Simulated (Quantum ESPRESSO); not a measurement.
# Neighbours in MgAu, shell by shell

MgAu in the cubic space group Pm3̄m, with a = 3.297 Å. Cell and atoms were relaxed with PBE in Quantum ESPRESSO.

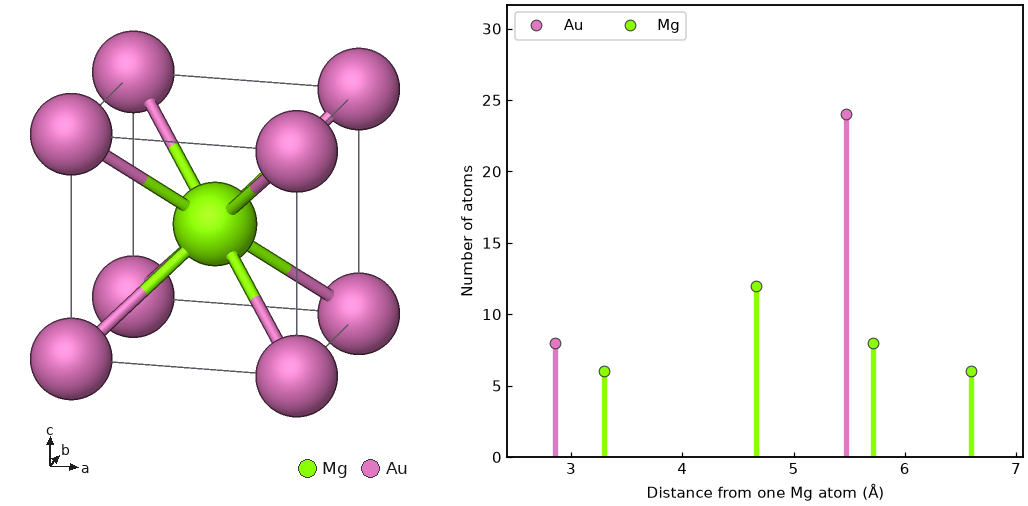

Counting outward from one Mg, the atoms come in shells: 8 Au at 2.86 Å, 6 Mg at 3.30 Å, 12 Mg at 4.66 Å and 24 Au at 5.47 Å. These are the distances at which a pair distribution function of the crystal peaks. The nearest other Mg atoms lie 3.30 Å away, 1.15 times as far as the first shell.

| distance (Å) | element | atoms |
| --- | --- | --- |
| 2.856 | Au | 8 |
| 3.297 | Mg | 6 |
| 4.663 | Mg | 12 |
| 5.468 | Au | 24 |
| 5.711 | Mg | 8 |
| 6.595 | Mg | 6 |

The run (Quantum ESPRESSO's pw.x, cell relaxation, PBE, spin-orbit, MgAu, 2 atoms, k-mesh 10×10×10, cutoff 1142.9 eV) took 3.7 min on 4 MPI ranks of Arm Neoverse V1, shared host.

[This study's Quantum ESPRESSO runs used version 7.5.]
